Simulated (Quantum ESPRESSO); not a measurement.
# Monolayer P, strain +4 %: surface electronic structure

Wanted: the bands by layer, the work function or ionisation potential, and valence spectra of monolayer P, strain +4 %.

Method: DFT, PBEsol, plane waves, ultrasoft GBRV pseudopotentials, scalar-relativistic, in Quantum ESPRESSO 7.5.

## (1) Starting point

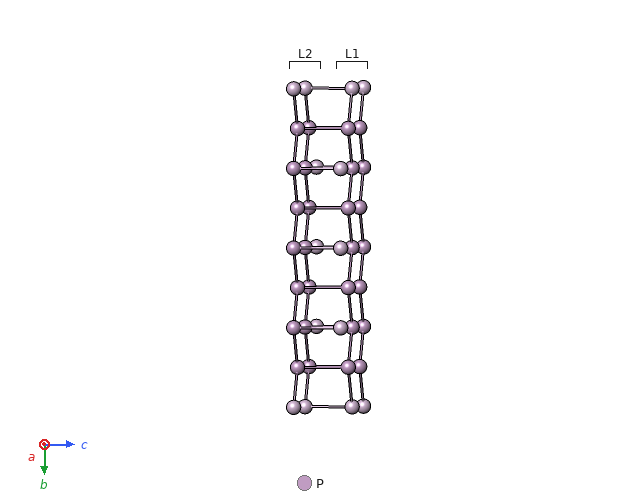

The starting structure, seen from the side, with the c axis across the page (phosphorus pink). 2×3×1 cells are drawn. Some periodic images of atoms are drawn too.

The cell holds 4 atoms: 4 P. Cell: a = 4.554 Å, b = 3.449 Å, c = 17.131 Å, α = 90.0°, β = 90.0°, γ = 90.0°. It derives from P. How the cell was made: sheets cut from a layered crystal; 1 sheet; biaxial strain (%): 4. Regions: L1, 2 atoms (2 P); L2, 2 atoms (2 P). Vacuum lies along c.

Structure file:

```cif
data_structure
_symmetry_space_group_name_H-M 'P 1'
_symmetry_Int_Tables_number 1
_cell_length_a 4.5545
_cell_length_b 3.4491
_cell_length_c 17.1308
_cell_angle_alpha 90.000
_cell_angle_beta 90.000
_cell_angle_gamma 90.000
_cell_volume 269.10
loop_
_atom_site_label
_atom_site_type_symbol
_atom_site_fract_x
_atom_site_fract_y
_atom_site_fract_z
_atom_site_occupancy
P1 P 0.41932 0.00000 0.56219 1
P2 P 0.08068 0.50000 0.56219 1
P3 P 0.91932 0.50000 0.43781 1
P4 P 0.58068 0.00000 0.43781 1
```

## (2) Relaxation

Levels and vacuum steps follow bond lengths, so the atoms are relaxed first. A dispersion term is on.

Input file relax.in:

```
&control
  calculation = 'relax'
  prefix = 'pes'
  outdir = './tmp'
  pseudo_dir = './pp'
  tprnfor = .true.
  nstep = 45
  forc_conv_thr = 0.00117
/
&system
  ibrav = 0
  nat = 4
  ntyp = 1
  ecutwfc = 40.0
  ecutrho = 200.0
  occupations = 'smearing'
  nbnd = 18
  smearing = 'fd'
  degauss = 0.00147
  vdw_corr = 'dft-d3'
  dftd3_version = 4
/
&electrons
  conv_thr = 2.4e-08
  mixing_beta = 0.3
  electron_maxstep = 120
  mixing_mode = 'local-TF'
/
&ions
/
ATOMIC_SPECIES
P 30.9738 p_pbesol_v1.5.uspp.F.UPF
CELL_PARAMETERS angstrom
 4.554472000 0.000000000 0.000000000
 0.000000000 3.449056000 0.000000000
 0.000000000 0.000000000 17.130768160
ATOMIC_POSITIONS crystal
P 0.419320000 0.000000000 0.562191261
P 0.080680000 0.500000000 0.562191261
P 0.919320000 0.500000000 0.437808739
P 0.580680000 0.000000000 0.437808739
K_POINTS automatic
6 6 1 0 0 0
```

Launch:

```console
$ OMP_NUM_THREADS=1 mpirun -n 4 pw.x -nk 4 -in relax.in > relax.out
```

The log of the run:

```text
Program PWSCF v.7.5 starts

     This program is part of the open-source Quantum ESPRESSO suite
     for quantum simulation of materials; please cite
         "P. Giannozzi et al., J. Phys.:Condens. Matter 21 395502 (2009);
         "P. Giannozzi et al., J. Phys.:Condens. Matter 29 465901 (2017);
         "P. Giannozzi et al., J. Chem. Phys. 152 154105 (2020);
          URL
     in publications or presentations arising from this work. More details at

     Parallel version (MPI & OpenMP), running on       4 processor cores
     Number of MPI processes:                 4
     Threads/MPI process:                     1

     MPI processes distributed on     1 nodes
     130879 MiB available memory on the printing compute node when the environment starts

     Current dimensions of program PWSCF are:
     Max number of different atomic species (ntypx) = 10
     Max number of k-points (npk) =  40000
     Max angular momentum in pseudopotentials (lmaxx) =  4
     Message from routine setup:
     using ibrav=0 with symmetry is DISCOURAGED, use correct ibrav instead

     K-points division:     npool     =       4
     Subspace diagonalization in iterative solution of the eigenvalue problem:
     a serial algorithm will be used

     G-vector sticks info
     --------------------
     sticks:   dense  smooth     PW     G-vecs:    dense   smooth      PW
     Sum         895     721    217                86839    62091   10219

     Using Slab Decomposition

     bravais-lattice index     =            0
     lattice parameter (alat)  =       8.6067  a.u.
     unit-cell volume          =    1815.9828 (a.u.)^3
     number of atoms/cell      =            4
     number of atomic types    =            1
     number of electrons       =        20.00
     number of Kohn-Sham states=           18
     kinetic-energy cutoff     =      40.0000  Ry
     charge density cutoff     =     200.0000  Ry
     scf convergence threshold =      2.4E-08
     mixing beta               =       0.3000
     number of iterations used =            8  local-TF  mixing
     energy convergence thresh.=      1.0E-04
     force convergence thresh. =      1.2E-03
     Exchange-correlation= SLA  PW   PSX  PSC
                           (   1   4  10   8   0   0   0)
     nstep                     =           45

     celldm(1)=   8.606705  celldm(2)=   0.000000  celldm(3)=   0.000000
     celldm(4)=   0.000000  celldm(5)=   0.000000  celldm(6)=   0.000000

     crystal axes: (cart. coord. in units of alat)
               a(1) = (   1.000000   0.000000   0.000000 )
               a(2) = (   0.000000   0.757290   0.000000 )
               a(3) = (   0.000000   0.000000   3.761307 )

     reciprocal axes: (cart. coord. in units 2 pi/alat)
               b(1) = (  1.000000  0.000000  0.000000 )
               b(2) = (  0.000000  1.320498  0.000000 )
               b(3) = (  0.000000  0.000000  0.265865 )

     PseudoPot. # 1 for P  read from file:
     ./pp/p_pbesol_v1.5.uspp.F.UPF
     Pseudo is Ultrasoft + core correction, Zval =  5.0
     Generated by new atomic code, or converted to UPF format
     Using radial grid of  903 points,  6 beta functions with:
                l(1) =   0
                l(2) =   0
                l(3) =   1
                l(4) =   1
                l(5) =   2
                l(6) =   2
     Q(r) pseudized with  8 coefficients,  rinner =    1.300   1.300   1.300
                                                       1.300   1.300

     atomic species   valence    mass     pseudopotential
     P                 5.00    30.97380     P ( 1.00)

      8 Sym. Ops., with inversion, found ( 4 have fractional translation)

   Cartesian axes

     site n.     atom                  positions (alat units)
         1        P      tau(   1) = (   0.4193200   0.0000000   2.1145740  )
         2        P      tau(   2) = (   0.0806800   0.3786450   2.1145740  )
         3        P      tau(   3) = (   0.9193200   0.3786450   1.6467331  )
         4        P      tau(   4) = (   0.5806800   0.0000000   1.6467331  )

     --------------------------------------------
     DFT-D3 Dispersion Correction (3-body terms):
     --------------------------------------------
       Reference C6 values for interpolation:

         atom   Coordination number   C6
         P          0.000           383.38
         P          0.995           361.25
         P          2.010           351.11
         P          2.986           303.38

       Values used:

         atom   Coordination number  R0_AB[au]  C6      C8
         P          3.551            3.309    303.39  16807.70
         P          3.551            3.309    303.39  16807.70
         P          3.551            3.309    303.39  16807.70
         P          3.551            3.309    303.39  16807.70

         Molecular C6 ( Ry / a.u.^6 ) =      4854.23

     number of k points=    16  Fermi-Dirac smearing, width (Ry)=  0.0015
                       cart. coord. in units 2pi/alat
        k(    1) = (   0.0000000   0.0000000   0.0000000), wk =   0.0555556
        k(    2) = (   0.0000000   0.2200830   0.0000000), wk =   0.1111111
        k(    3) = (   0.0000000   0.4401660   0.0000000), wk =   0.1111111
        k(    4) = (   0.0000000  -0.6602491   0.0000000), wk =   0.0555556
        k(    5) = (   0.1666667   0.0000000   0.0000000), wk =   0.1111111
        k(    6) = (   0.1666667   0.2200830   0.0000000), wk =   0.2222222
        k(    7) = (   0.1666667   0.4401660   0.0000000), wk =   0.2222222
        k(    8) = (   0.1666667  -0.6602491   0.0000000), wk =   0.1111111
        k(    9) = (   0.3333333   0.0000000   0.0000000), wk =   0.1111111
        k(   10) = (   0.3333333   0.2200830   0.0000000), wk =   0.2222222
        k(   11) = (   0.3333333   0.4401660   0.0000000), wk =   0.2222222
        k(   12) = (   0.3333333  -0.6602491   0.0000000), wk =   0.1111111
        k(   13) = (  -0.5000000   0.0000000   0.0000000), wk =   0.0555556
        k(   14) = (  -0.5000000   0.2200830   0.0000000), wk =   0.1111111
        k(   15) = (  -0.5000000   0.4401660   0.0000000), wk =   0.1111111
        k(   16) = (  -0.5000000  -0.6602491   0.0000000), wk =   0.0555556

     Dense  grid:    86839 G-vectors     FFT dimensions: (  40,  30, 150)

     Smooth grid:    62091 G-vectors     FFT dimensions: (  36,  30, 135)

     Estimated max dynamical RAM per process >     134.20 MB

     Estimated total dynamical RAM >     473.18 MB

     Initial potential from superposition of free atoms

     starting charge      19.9994, renormalised to      20.0000

[...]
new trust radius        =       0.0029426311 bohr
     new conv_thr            =       0.0000000002 Ry

ATOMIC_POSITIONS (crystal)
P                0.4106356374        0.0000000000        0.5607765912
P                0.0893643626        0.5000000000        0.5607765912
P                0.9106356374        0.5000000000        0.4392234088
P                0.5893643626       -0.0000000000        0.4392234088

     XML data file
     NEW-OLD atomic charge density approx. for the potential

[...]
per-process dynamical memory:    70.4 Mb

     Self-consistent Calculation

[...]
Threshold (ethr) on eigenvalues was too large:
     Diagonalizing with lowered threshold

[...]
total energy              =     -61.93449630 Ry
[...]
iteration #  2     ecut=    40.00 Ry     beta= 0.30
     Davidson diagonalization with overlap
     ethr =  3.99E-09,  avg # of iterations =  1.0

[...]
total cpu time spent up to now is      100.0 secs

     total energy              =     -61.93449614 Ry
     estimated scf accuracy    <       0.00000047 Ry

     iteration #  3     ecut=    40.00 Ry     beta= 0.30
     Davidson diagonalization with overlap
     ethr =  2.37E-09,  avg # of iterations =  1.9

     negative rho (up, down):  2.928E-04 0.000E+00

     total cpu time spent up to now is      101.8 secs

     total energy              =     -61.93449619 Ry
     estimated scf accuracy    <          4.2E-09 Ry

     iteration #  4     ecut=    40.00 Ry     beta= 0.30
     Davidson diagonalization with overlap
     ethr =  2.12E-11,  avg # of iterations =  6.6

     negative rho (up, down):  2.928E-04 0.000E+00

     total cpu time spent up to now is      104.4 secs

     total energy              =     -61.93449621 Ry
     estimated scf accuracy    <          5.0E-09 Ry

     iteration #  5     ecut=    40.00 Ry     beta= 0.30
     Davidson diagonalization with overlap
     ethr =  2.12E-11,  avg # of iterations =  1.0

     negative rho (up, down):  2.935E-04 0.000E+00

     total cpu time spent up to now is      106.1 secs

     total energy              =     -61.93449620 Ry
     estimated scf accuracy    <          6.0E-09 Ry

     iteration #  6     ecut=    40.00 Ry     beta= 0.30
     Davidson diagonalization with overlap
     ethr =  2.12E-11,  avg # of iterations =  2.0

     negative rho (up, down):  2.925E-04 0.000E+00

     total cpu time spent up to now is      108.2 secs

     total energy              =     -61.93449620 Ry
     estimated scf accuracy    <          1.3E-09 Ry

     iteration #  7     ecut=    40.00 Ry     beta= 0.30
     Davidson diagonalization with overlap
     ethr =  6.70E-12,  avg # of iterations =  2.0

     negative rho (up, down):  2.923E-04 0.000E+00

     total cpu time spent up to now is      110.4 secs

     total energy              =     -61.93449620 Ry
     estimated scf accuracy    <          1.0E-09 Ry

     iteration #  8     ecut=    40.00 Ry     beta= 0.30
     Davidson diagonalization with overlap
     ethr =  5.13E-12,  avg # of iterations =  1.0

     negative rho (up, down):  2.914E-04 0.000E+00

     total cpu time spent up to now is      112.1 secs

     total energy              =     -61.93449620 Ry
     estimated scf accuracy    <          1.1E-09 Ry

     iteration #  9     ecut=    40.00 Ry     beta= 0.30
     Davidson diagonalization with overlap
     ethr =  5.13E-12,  avg # of iterations =  2.0

     negative rho (up, down):  2.906E-04 0.000E+00

     total cpu time spent up to now is      113.2 secs

     End of self-consistent calculation

[...]
k = 0.0000 0.2201 0.0000 (  7777 PWs)   bands (ev):

[...]
k = 0.0000 0.4402 0.0000 (  7761 PWs)   bands (ev):

[...]
k = 0.0000-0.6602 0.0000 (  7758 PWs)   bands (ev):

[...]
k = 0.1667 0.0000 0.0000 (  7781 PWs)   bands (ev):

[...]
k = 0.1667 0.2201 0.0000 (  7771 PWs)   bands (ev):

[...]
k = 0.1667 0.4402 0.0000 (  7759 PWs)   bands (ev):

[...]
k = 0.1667-0.6602 0.0000 (  7732 PWs)   bands (ev):

[...]
k = 0.3333 0.0000 0.0000 (  7767 PWs)   bands (ev):

[...]
3.6866   4.0838

          k = 0.3333 0.2201 0.0000 (  7771 PWs)   bands (ev):

[...]
3.9307   4.0291

          k = 0.3333 0.4402 0.0000 (  7749 PWs)   bands (ev):

[...]
4.8687   4.9770

          k = 0.3333-0.6602 0.0000 (  7716 PWs)   bands (ev):

[...]
4.5647   4.5647

          k =-0.5000 0.0000 0.0000 (  7798 PWs)   bands (ev):

   -15.2929 -15.2929  -9.9287  -9.9287  -4.6504  -4.6504  -4.4258  -4.4258
    -2.9977  -2.9977  -0.1527  -0.1527   1.4989   1.4989   2.1466   2.1466
     4.5167   4.5167

          k =-0.5000 0.2201 0.0000 (  7774 PWs)   bands (ev):

   -15.0139 -15.0139  -9.9042  -9.9042  -6.3007  -6.3007  -4.3428  -4.3428
    -2.8123  -2.8123   0.6946   0.6946   1.8848   1.8848   2.4334   2.4334
     4.6965   4.6965

          k =-0.5000 0.4402 0.0000 (  7720 PWs)   bands (ev):

   -14.2441 -14.2441 -10.5071 -10.5071  -7.2455  -7.2455  -4.9545  -4.9545
    -3.0308  -3.0308   1.1857   1.1857   1.7729   1.7729   3.9573   3.9573
     4.9313   4.9313

          k =-0.5000-0.6602 0.0000 (  7704 PWs)   bands (ev):

   -13.5638 -13.5638 -11.3912 -11.3912  -6.4939  -6.4939  -6.2715  -6.2715
    -2.7527  -2.7527   0.7852   0.7852   2.2596   2.2596   3.7947   3.7947
     4.7127   4.7127

     the Fermi energy is    -1.1494 ev

!    total energy              =     -61.93449621 Ry
     estimated scf accuracy    <          3.0E-11 Ry
     smearing contrib. (-TS)   =      -0.00000000 Ry
     internal energy E=F+TS    =     -61.93449621 Ry

     The total energy is F=E-TS. E is the sum of the following terms:
     one-electron contribution =    -270.18357496 Ry
     hartree contribution      =     138.52018164 Ry
     xc contribution           =     -23.29501205 Ry
     ewald contribution        =      93.07107019 Ry
     DFT-D3 Dispersion         =      -0.04716103 Ry

     convergence has been achieved in   9 iterations

     negative rho (up, down):  2.906E-04 0.000E+00

     Forces acting on atoms (cartesian axes, Ry/au):

     atom    1 type  1   force =     0.00018646    0.00000000   -0.00027881
     atom    2 type  1   force =    -0.00018646    0.00000000   -0.00027881
     atom    3 type  1   force =     0.00018646    0.00000000    0.00027881
     atom    4 type  1   force =    -0.00018646    0.00000000    0.00027881

     Total force =     0.000671     Total SCF correction =     0.000010
     Energy error            =      1.1E-05 Ry
     Gradient error          =      2.8E-04 Ry/Bohr

     bfgs converged in   6 scf cycles and   5 bfgs steps
     (criteria: energy <  1.0E-04 Ry, force <  1.2E-03 Ry/Bohr)

     End of BFGS Geometry Optimization

     Final energy             =     -61.9344962085 Ry

     File ./tmp/pes.bfgs deleted, as requested
Begin final coordinates

ATOMIC_POSITIONS (crystal)
P                0.4106356374        0.0000000000        0.5607765912
P                0.0893643626        0.5000000000        0.5607765912
P                0.9106356374        0.5000000000        0.4392234088
P                0.5893643626       -0.0000000000        0.4392234088
End final coordinates

     XML data file, charge density, pseudopotentials, collected wavefunctions

     Called by init_run:

     Called by electrons:

     Called by c_bands:

     Called by *egterg:

     Called by h_psi:
                                        0.00s GPU  (    1021 calls)

     General routines

     Parallel routines

=------------------------------------------------------------------------------=
   JOB DONE.
=------------------------------------------------------------------------------=
```

Run time: 1.9 min. Hardware: 4 MPI ranks of Intel Xeon at 2.70GHz, shared host; 7.6 min of CPU time.

The steps of the relaxation:

```
step  energy less that of the first step (eV)  largest force (eV/Å)
   1                                   0.0000                0.6656
   2                                  -0.0310                0.4664
   3                                  -0.0525                0.2492
   4                                  -0.0611                0.0673
   5                                  -0.0614                0.0400
   6                                  -0.0616                0.0086
```

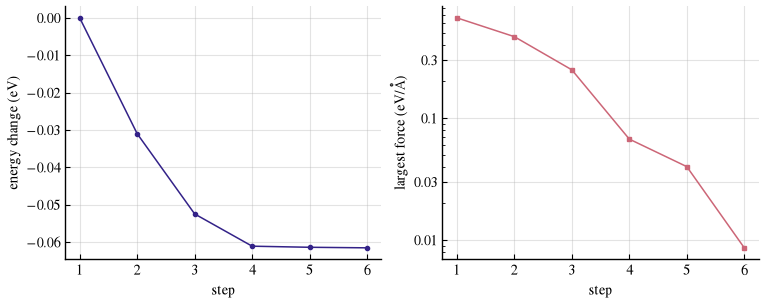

Energy and largest force along the relaxation.

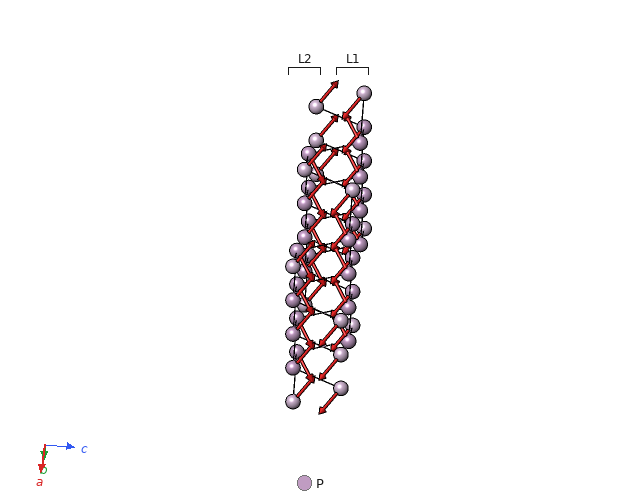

Displacements in the relaxation, exaggerated; the longest in the cell stands for 0.05 Å. 2×3×1 cells are drawn. Some periodic images of atoms are drawn too.

The atoms that moved most (Å):

```
atom      dx     dy      dz  length
  P4   0.040  0.000   0.024   0.046
  P3  -0.040  0.000   0.024   0.046
  P2   0.040  0.000  -0.024   0.046
  P1  -0.040  0.000  -0.024   0.046
```

The relaxed structure:

```cif
data_structure
_symmetry_space_group_name_H-M 'P 1'
_symmetry_Int_Tables_number 1
_cell_length_a 4.5545
_cell_length_b 3.4491
_cell_length_c 17.1308
_cell_angle_alpha 90.000
_cell_angle_beta 90.000
_cell_angle_gamma 90.000
_cell_volume 269.10
loop_
_atom_site_label
_atom_site_type_symbol
_atom_site_fract_x
_atom_site_fract_y
_atom_site_fract_z
_atom_site_occupancy
P1 P 0.41064 0.00000 0.56078 1
P2 P 0.08936 0.50000 0.56078 1
P3 P 0.91064 0.50000 0.43922 1
P4 P 0.58936 0.00000 0.43922 1
```

A gap read on the k-mesh alone can miss the band edges.

This step gave:

* free energy: -842.6617 eV
* Fermi energy: -1.149 eV
* gap on the k-mesh: 0.9253 eV

The relaxation ends 15 meV an atom lower, with a largest force of 0.0086 eV/Å.

(Part 1 of 5 ends here.)

[Logs are printed without paths, hosts, clocks, repeated set-up lines and the standing remarks that a program may print on its own settings, such as how far it seeks lower states.]

[Hosts, paths, dates, database ids (printed as entryN), source tags and the programs' standing remarks are cut or masked in the printed files.]

[Maps of the electrostatic potential energy from the unnamed code leave out the sawtooth potential of an applied field or a dipole correction, so their vacuum need not be flat; work functions include it.]
